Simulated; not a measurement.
## Run report: C2H5BS, molecular dynamics (part 1 of 2)

- system: C2H5BS
- method: RKS revPBE/6-31G*

The geometry comes from this level: PBE0-D4/def2-TZVP. Figures and captions count atoms from 1; the log counts them from 0 in places.

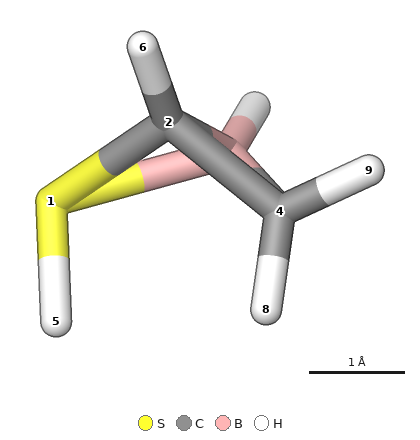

Figure 1. The starting structure (stick view, seen at a tilt; atoms are numbered from 1 in the order of the input). Bond lengths as drawn: B–C 1.54 to 1.56 Å, B–H 1.18 Å, B–S 1.97 Å, C–C 1.50 Å, C–H 1.08 to 1.09 Å, C–S 1.77 Å and H–S 1.36 Å.

Input file
```yaml
crystal:
  periodic: [false, false, false]
  atoms:
    - {symbol: S, position_ang: [0.041301, 0.414377, -1.624978]}
    - {symbol: C, position_ang: [0.301888, 0.790064, 0.089592]}
    - {symbol: B, position_ang: [0.778402, -0.657447, -0.149210]}
    - {symbol: C, position_ang: [-0.417178, -0.324593, 0.799927]}
    - {symbol: H, position_ang: [-1.292613, 0.148375, -1.665935]}
    - {symbol: H, position_ang: [0.594682, 1.783642, 0.394680]}
    - {symbol: H, position_ang: [1.752556, -1.316486, -0.290250]}
    - {symbol: H, position_ang: [-1.467276, -0.502915, 0.563080]}
    - {symbol: H, position_ang: [-0.203262, -0.381318, 1.865994]}
basis:
  gaussian: {orbitals: "6-31G*"}
hamiltonian: {xc: {name: revPBE}}
md: {timestep: 0.5 fs, n_steps: 30, ensemble: nve, temperature: 1500, initial_velocities: maxwell_boltzmann, seed: 68}
```

Run as:
```bash
dft run in.yaml --threads 2 --pin off --events-out ev --progress --plain --max-ram 4352MiB
```

Output
```
Functional definition: revPBE
  name "revPBE"
  cite "Zhang & Yang, Phys. Rev. Lett. 80, 890 (1998) doi:10.1103/PhysRevLett.80.890"
  cite "Perdew, Burke & Ernzerhof, Phys. Rev. Lett. 77, 3865 (1996) doi:10.1103/PhysRevLett.77.3865"
  parameter kappa = 1.245
  parameter beta = 0.06672455060314922
  exchange = pbe_x(kappa = kappa, mu = beta*pi^2/3)
  correlation = pbe_c(beta = beta)
905 factors; their error is unknown
mean field evaluation 1: about -13653.7411 eV, gradient 5.7e1 eV
mean field evaluation 2: about -13612.9447 eV, gradient 1.2e2 eV
mean field evaluation 4: about -13661.9365 eV, gradient 1.1e1 eV
mean field evaluation 8: about -13662.2400 eV, gradient 1.5e-1 eV
mean field evaluation 16: about -13662.1679 eV, gradient 3.8e-4 eV
mean field -13662.16792176 eV, -502.0754105748 hartree, gradient 2.1e-5 eV, S^2 0.000000; 0 other end points of the search recorded, 0 dependent functions left out
the calculation of the forces begins
reference -13662.16795370 eV, -502.0754117484 hartree; 19, 19 occupied and 55, 55 virtual orbitals, 905 factors
md step     0: t =     0.00 fs  T =  1500.0 K  F+E_penalty+E_count = -13662.16792176 eV  E_kin = 1.357230 eV  conserved = -13660.81069177 eV  (27 SCF iters)
these checks for a lower state are left out or cut short: starts, cluster_reference, orbital_swaps, neighbouring_geometries, increment
905 factors; their error is unknown
mean field -13662.12044568 eV, -502.0736658610 hartree, gradient 1.0e-5 eV, S^2 0.000000; 0 other end points of the search recorded, 0 dependent functions left out
the calculation of the forces begins
reference -13662.12047769 eV, -502.0736670373 hartree; 19, 19 occupied and 55, 55 virtual orbitals, 905 factors
md step     1: t =     0.50 fs  T =  1449.7 K  F+E_penalty+E_count = -13662.12044568 eV  E_kin = 1.311758 eV  conserved = -13660.80868721 eV  (30 SCF iters)
[... from here on the SCF iterations and repeated set-up lines of each step are left out, up to the last step ...]
md step     2: t =     1.00 fs  T =  1287.9 K  F+E_penalty+E_count = -13661.97089543 eV  E_kin = 1.165341 eV  conserved = -13660.80555483 eV  (30 SCF iters)
md step     3: t =     1.50 fs  T =  1063.5 K  F+E_penalty+E_count = -13661.76452901 eV  E_kin = 0.962239 eV  conserved = -13660.80229032 eV  (30 SCF iters)
md step     4: t =     2.00 fs  T =   830.1 K  F+E_penalty+E_count = -13661.55061382 eV  E_kin = 0.751061 eV  conserved = -13660.79955268 eV  (30 SCF iters)
md step     5: t =     2.50 fs  T =   634.0 K  F+E_penalty+E_count = -13661.37142058 eV  E_kin = 0.573679 eV  conserved = -13660.79774135 eV  (31 SCF iters)
md step     6: t =     3.00 fs  T =   506.6 K  F+E_penalty+E_count = -13661.25539446 eV  E_kin = 0.458394 eV  conserved = -13660.79700032 eV  (31 SCF iters)
md step     7: t =     3.50 fs  T =   461.2 K  F+E_penalty+E_count = -13661.21449926 eV  E_kin = 0.417289 eV  conserved = -13660.79721010 eV  (30 SCF iters)
md step     8: t =     4.00 fs  T =   494.7 K  F+E_penalty+E_count = -13661.24568154 eV  E_kin = 0.447587 eV  conserved = -13660.79809411 eV  (30 SCF iters)
md step     9: t =     4.50 fs  T =   591.8 K  F+E_penalty+E_count = -13661.33488328 eV  E_kin = 0.535491 eV  conserved = -13660.79939272 eV  (31 SCF iters)
md step    10: t =     5.00 fs  T =   729.6 K  F+E_penalty+E_count = -13661.46109579 eV  E_kin = 0.660128 eV  conserved = -13660.80096741 eV  (30 SCF iters)
md step    11: t =     5.50 fs  T =   879.9 K  F+E_penalty+E_count = -13661.59891836 eV  E_kin = 0.796157 eV  conserved = -13660.80276119 eV  (30 SCF iters)
md step    12: t =     6.00 fs  T =  1011.8 K  F+E_penalty+E_count = -13661.72012926 eV  E_kin = 0.915473 eV  conserved = -13660.80465664 eV  (30 SCF iters)
md step    13: t =     6.50 fs  T =  1094.1 K  F+E_penalty+E_count = -13661.79627917 eV  E_kin = 0.989958 eV  conserved = -13660.80632108 eV  (31 SCF iters)
md step    14: t =     7.00 fs  T =  1102.1 K  F+E_penalty+E_count = -13661.80438218 eV  E_kin = 0.997209 eV  conserved = -13660.80717286 eV  (31 SCF iters)
md step    15: t =     7.50 fs  T =  1027.0 K  F+E_penalty+E_count = -13661.73583394 eV  E_kin = 0.929205 eV  conserved = -13660.80662878 eV  (32 SCF iters)
md step    16: t =     8.00 fs  T =   884.0 K  F+E_penalty+E_count = -13661.60451067 eV  E_kin = 0.799857 eV  conserved = -13660.80465346 eV  (31 SCF iters)
md step    17: t =     8.50 fs  T =   711.7 K  F+E_penalty+E_count = -13661.44609724 eV  E_kin = 0.643969 eV  conserved = -13660.80212818 eV  (51 SCF iters)
md step    18: t =     9.00 fs  T =   557.1 K  F+E_penalty+E_count = -13661.30425305 eV  E_kin = 0.504033 eV  conserved = -13660.80022045 eV  (32 SCF iters)
md step    19: t =     9.50 fs  T =   457.3 K  F+E_penalty+E_count = -13661.21302715 eV  E_kin = 0.413779 eV  conserved = -13660.79924789 eV  (31 SCF iters)
md step    20: t =    10.00 fs  T =   432.6 K  F+E_penalty+E_count = -13661.19042065 eV  E_kin = 0.391417 eV  conserved = -13660.79900397 eV  (32 SCF iters)
md step    21: t =    10.50 fs  T =   485.7 K  F+E_penalty+E_count = -13661.23935824 eV  E_kin = 0.439493 eV  conserved = -13660.79986481 eV  (32 SCF iters)
md step    22: t =    11.00 fs  T =   598.0 K  F+E_penalty+E_count = -13661.34313409 eV  E_kin = 0.541048 eV  conserved = -13660.80208579 eV  (31 SCF iters)
md step    23: t =    11.50 fs  T =   728.7 K  F+E_penalty+E_count = -13661.46396153 eV  E_kin = 0.659326 eV  conserved = -13660.80463593 eV  (31 SCF iters)
md step    24: t =    12.00 fs  T =   831.7 K  F+E_penalty+E_count = -13661.55855443 eV  E_kin = 0.752495 eV  conserved = -13660.80605968 eV  (31 SCF iters)
md step    25: t =    12.50 fs  T =   877.2 K  F+E_penalty+E_count = -13661.59958287 eV  E_kin = 0.793702 eV  conserved = -13660.80588119 eV  (31 SCF iters)
md step    26: t =    13.00 fs  T =   861.3 K  F+E_penalty+E_count = -13661.58394232 eV  E_kin = 0.779321 eV  conserved = -13660.80462167 eV  (31 SCF iters)
md step    27: t =    13.50 fs  T =   799.3 K  F+E_penalty+E_count = -13661.52627262 eV  E_kin = 0.723215 eV  conserved = -13660.80305774 eV  (31 SCF iters)
md step    28: t =    14.00 fs  T =   714.0 K  F+E_penalty+E_count = -13661.44773943 eV  E_kin = 0.646025 eV  conserved = -13660.80171479 eV  (31 SCF iters)
md step    29: t =    14.50 fs  T =   626.7 K  F+E_penalty+E_count = -13661.36779332 eV  E_kin = 0.567014 eV  conserved = -13660.80077981 eV  (31 SCF iters)
these checks for a lower state are left out or cut short: starts, cluster_reference, orbital_swaps, neighbouring_geometries, increment
905 factors; their error is unknown
mean field -13661.30072989 eV, -502.0435418613 hartree, gradient 1.4e-5 eV, S^2 0.000000; 0 other end points of the search recorded, 0 dependent functions left out
the calculation of the forces begins
reference -13661.30076267 eV, -502.0435430657 hartree; 19, 19 occupied and 55, 55 virtual orbitals, 905 factors
905 factors; their error is unknown
mean field evaluation 256: about -13661.3789 eV, gradient 3.8e-1 eV
mean field -13661.30072989 eV, -502.0435418613 hartree, gradient 1.4e-5 eV, S^2 0.000000; 1 other end points of the search recorded, 0 dependent functions left out
the calculation of the forces begins
reference -13661.30076267 eV, -502.0435430657 hartree; 19, 19 occupied and 55, 55 virtual orbitals, 905 factors
md step    30: t =    15.00 fs  T =   553.2 K  F+E_penalty+E_count = -13661.30072989 eV  E_kin = 0.500503 eV  conserved = -13660.80022736 eV  (48 SCF iters)
```

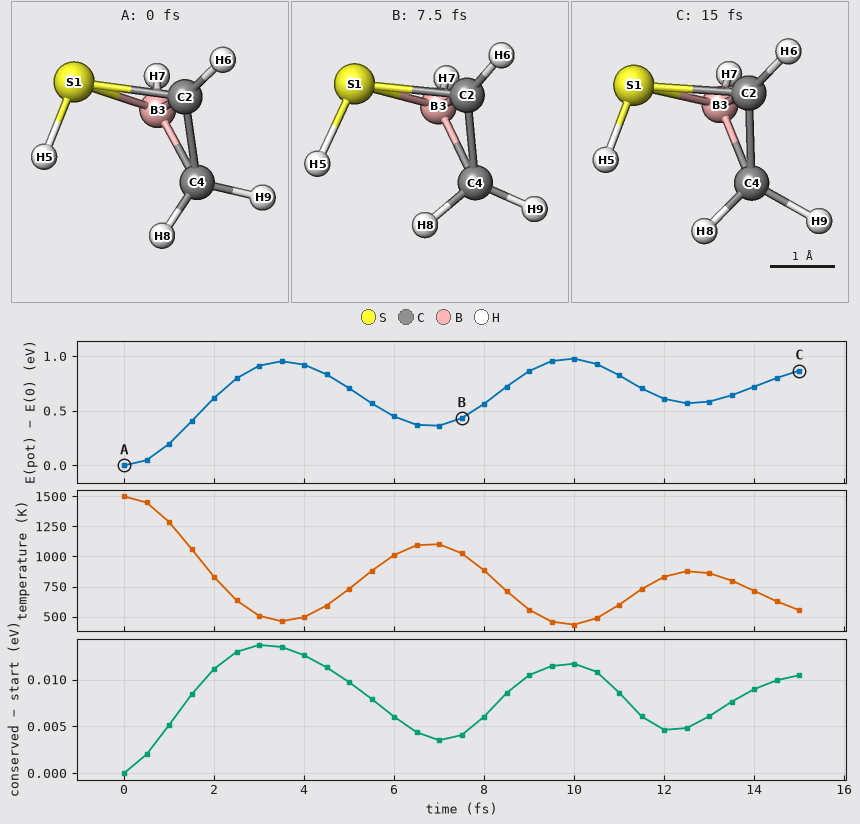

Figure 2. Frames of the molecular dynamics (ball-and-stick, seen at a tilt) above the curves, on which the letters mark them. The trajectory kept here has 31 frames over 15 fs. The temperature starts at 1500 K, ranges from 433 to 1500 K and averages 697 K over the second half. The potential energy ends 0.867 eV above its first value. The conserved quantity stays within 0.014 eV. After an unweighted best fit of the last frame on the first, the root-mean-square displacement is 0.18 Å.

```
Total energy: -13661.30076267 eV, -502.0435430657 hartree
Atom 0 at    -0.007134     0.405176    -1.611319 Å, force     2.183722     0.568293    -0.998913 eV/Å
Atom 1 at     0.392906     0.809351     0.125372 Å, force    -0.026910     0.837426     0.204152 eV/Å
Atom 2 at     0.883082    -0.657708    -0.144470 Å, force     0.780094    -1.140384     0.993326 eV/Å
Atom 3 at    -0.464220    -0.310512     0.719912 Å, force    -0.945343    -0.661325     2.625101 eV/Å
Atom 4 at    -1.317958     0.129836    -1.621359 Å, force    -0.943545    -0.214240     0.250581 eV/Å
Atom 5 at     0.735798     1.874797     0.426512 Å, force    -0.777580    -1.608697    -0.439015 eV/Å
Atom 6 at     1.967439    -1.477519    -0.113373 Å, force    -2.130022     1.660195    -0.376957 eV/Å
Atom 7 at    -1.502535    -0.492524     0.277896 Å, force     0.894762     0.304750     0.526031 eV/Å
Atom 8 at    -0.604777    -0.405449     1.939718 Å, force     0.964822     0.253982    -2.784307 eV/Å
Dipole moment:    -0.274827     0.242356    -0.104372 e Å
```

Trajectory as extended XYZ (Å, eV, eV/Å), 31 frames, from step=0 to step=30
```
9
Properties=species:S:1:pos:R:3:forces:R:3 step=0 time_fs=0.0 energy=-13662.16792 temperature=1500.0
S     0.0413    0.4144   -1.6250    0.2650   0.1171  -0.8699
C     0.3019    0.7901    0.0896    0.0938   0.4132   0.4217
B     0.7784   -0.6574   -0.1492    0.3657  -0.4859  -0.0393
C    -0.4172   -0.3246    0.7999   -0.1772  -0.1478   0.1797
H    -1.2926    0.1484   -1.6659   -0.5200  -0.0727  -0.1233
H     0.5947    1.7836    0.3947    0.1192   0.4449   0.1140
H     1.7526   -1.3165   -0.2903    0.2454  -0.1627  -0.0557
H    -1.4673   -0.5029    0.5631   -0.4493  -0.0865  -0.0299
H    -0.2033   -0.3813    1.8660    0.0574  -0.0195   0.4027
9
Properties=species:S:1:pos:R:3:forces:R:3 step=1 time_fs=0.5 energy=-13662.12045 temperature=1449.7
S     0.0384    0.4139   -1.6233    0.9419   0.2337  -0.9558
C     0.3040    0.7864    0.0901    0.3390   1.3110   0.6103
B     0.7786   -0.6532   -0.1499    1.3509  -1.2511  -0.1349
C    -0.4171   -0.3225    0.7951   -0.3060  -0.3116   1.1679
H    -1.2709    0.1508   -1.6701   -1.1356  -0.1959  -0.1005
H     0.6097    1.7980    0.3957   -0.0953  -0.1906  -0.0636
H     1.7883   -1.3449   -0.2794   -0.6167   0.4431   0.0233
H    -1.4645   -0.5026    0.5301   -0.3431  -0.0695   0.1255
H    -0.2158   -0.3821    1.8982   -0.1351   0.0310  -0.6721
9
Properties=species:S:1:pos:R:3:forces:R:3 step=2 time_fs=1.0 energy=-13661.97090 temperature=1287.9
S     0.0356    0.4135   -1.6217    1.6252   0.3563  -1.0278
C     0.3063    0.7830    0.0908    0.5594   2.1002   0.7582
B     0.7791   -0.6492   -0.1507    2.1070  -1.8691  -0.1841
C    -0.4171   -0.3205    0.7904   -0.5201  -0.4694   1.9128
H    -1.2519    0.1528   -1.6745   -1.7536  -0.3218  -0.0824
H     0.6245    1.8120    0.3966   -0.2892  -0.7313  -0.2080
H     1.8226   -1.3723   -0.2686   -1.2650   0.9112   0.0576
H    -1.4625   -0.5025    0.4974   -0.2047  -0.0468   0.2971
H    -0.2288   -0.3828    1.9287   -0.2590   0.0706  -1.5233
9
Properties=species:S:1:pos:R:3:forces:R:3 step=3 time_fs=1.5 energy=-13661.76453 temperature=1063.5
S     0.0329    0.4130   -1.6202    2.2425   0.4696  -1.0850
C     0.3086    0.7801    0.0916    0.7423   2.7460   0.8586
B     0.7801   -0.6457   -0.1514    2.6562  -2.3469  -0.1980
C    -0.4171   -0.3186    0.7862   -0.7785  -0.6147   2.4238
H    -1.2370    0.1541   -1.6792   -2.3012  -0.4354  -0.0672
H     0.6385    1.8242    0.3970   -0.4524  -1.1542  -0.3138
H     1.8538   -1.3975   -0.2576   -1.7298   1.2574   0.0612
H    -1.4611   -0.5024    0.4654   -0.0518  -0.0208   0.4763
H    -0.2423   -0.3833    1.9557   -0.3272   0.0991  -2.1560
9
Properties=species:S:1:pos:R:3:forces:R:3 step=4 time_fs=2.0 energy=-13661.55061 temperature=830.1
S     0.0304    0.4126   -1.6188    2.7110   0.5551  -1.1292
C     0.3111    0.7777    0.0926    0.8816   3.2340   0.9115
B     0.7817   -0.6426   -0.1523    3.0307  -2.7008  -0.1854
C    -0.4174   -0.3168    0.7824   -1.0412  -0.7422   2.7366
H    -1.2277    0.1542   -1.6839   -2.6958  -0.5190  -0.0511
H     0.6515    1.8336    0.3966   -0.5807  -1.4556  -0.3815
H     1.8809   -1.4196   -0.2464   -2.0501   1.5050   0.0452
H    -1.4597   -0.5024    0.4346    0.0986   0.0058   0.6539
H    -0.2566   -0.3836    1.9774   -0.3540   0.1176  -2.6000
9
Properties=species:S:1:pos:R:3:forces:R:3 step=5 time_fs=2.5 energy=-13661.37142 temperature=634.0
S     0.0281    0.4123   -1.6175    2.9610   0.5968  -1.1643
C     0.3137    0.7759    0.0937    0.9745   3.5606   0.9195
B     0.7839   -0.6402   -0.1531    3.2612  -2.9474  -0.1525
C    -0.4178   -0.3152    0.7792   -1.2756  -0.8478   2.8904
H    -1.2249    0.1532   -1.6888   -2.8677  -0.5574  -0.0291
H     0.6631    1.8396    0.3953   -0.6730  -1.6403  -0.4138
H     1.9032   -1.4382   -0.2351   -2.2613   1.6769   0.0175
H    -1.4581   -0.5024    0.4053    0.2324   0.0310   0.8208
H    -0.2717   -0.3836    1.9930   -0.3515   0.1276  -2.8886
9
Properties=species:S:1:pos:R:3:forces:R:3 step=6 time_fs=3.0 energy=-13661.25539 temperature=506.6
S     0.0260    0.4120   -1.6162    2.9598   0.5860  -1.1941
C     0.3166    0.7749    0.0951    1.0196   3.7258   0.8860
B     0.7869   -0.6384   -0.1540    3.3723  -3.1003  -0.1030
C    -0.4185   -0.3137    0.7765   -1.4584  -0.9279   2.9175
H    -1.2289    0.1508   -1.6938   -2.7847  -0.5427   0.0031
H     0.6731    1.8416    0.3930   -0.7291  -1.7150  -0.4139
H     1.9200   -1.4528   -0.2238   -2.3910   1.7909  -0.0169
H    -1.4560   -0.5024    0.3780    0.3396   0.0528   0.9691
H    -0.2877   -0.3832    2.0016   -0.3280   0.1303  -3.0478
9
Properties=species:S:1:pos:R:3:forces:R:3 step=7 time_fs=3.5 energy=-13661.21450 temperature=461.2
S     0.0241    0.4117   -1.6151    2.7249   0.5245  -1.2203
C     0.3196    0.7746    0.0966    1.0155   3.7289   0.8137
B     0.7907   -0.6374   -0.1550    3.3817  -3.1695  -0.0394
C    -0.4195   -0.3124    0.7745   -1.5757  -0.9795   2.8380
H    -1.2395    0.1471   -1.6988   -2.4646  -0.4773   0.0471
H     0.6814    1.8396    0.3898   -0.7485  -1.6832  -0.3838
H     1.9310   -1.4630   -0.2126   -2.4580   1.8597  -0.0552
H    -1.4530   -0.5022    0.3530    0.4138   0.0701   1.0923
H    -0.3045   -0.3826    2.0030   -0.2892   0.1263  -3.0925
9
Properties=species:S:1:pos:R:3:forces:R:3 step=8 time_fs=4.0 energy=-13661.24568 temperature=494.7
S     0.0225    0.4115   -1.6140    2.3168   0.4240  -1.2419
C     0.3229    0.7751    0.0983    0.9602   3.5674   0.7045
B     0.7951   -0.6370   -0.1559    3.3013  -3.1614   0.0365
C    -0.4208   -0.3113    0.7730   -1.6211  -1.0003   2.6594
H    -1.2561    0.1423   -1.7036   -1.9683  -0.3734   0.1011
H     0.6878    1.8335    0.3856   -0.7291  -1.5442  -0.3244
H     1.9362   -1.4689   -0.2014   -2.4730   1.8904  -0.0957
H    -1.4491   -0.5018    0.3307    0.4515   0.0819   1.1853
H    -0.3220   -0.3817    1.9969   -0.2385   0.1157  -3.0249
9
Properties=species:S:1:pos:R:3:forces:R:3 step=9 time_fs=4.5 energy=-13661.33488 temperature=591.8
S     0.0210    0.4113   -1.6130    1.8160   0.3009  -1.2556
C     0.3264    0.7762    0.1001    0.8509   3.2373   0.5595
B     0.8004   -0.6373   -0.1568    3.1374  -3.0790   0.1232
C    -0.4224   -0.3104    0.7720   -1.5938  -0.9885   2.3754
H    -1.2774    0.1365   -1.7082   -1.3768  -0.2475   0.1606
H     0.6926    1.8237    0.3806   -0.6677  -1.2935  -0.2357
H     1.9355   -1.4702   -0.1905   -2.4395   1.8849  -0.1375
H    -1.4441   -0.5012    0.3111    0.4513   0.0875   1.2442
H    -0.3400   -0.3805    1.9836   -0.1777   0.0978  -2.8340
```

The run behind this (9 atoms in its input) took 39 s (wall time) on 2 threads of Arm Neoverse V1. The host was shared with other jobs. The program was a development build.
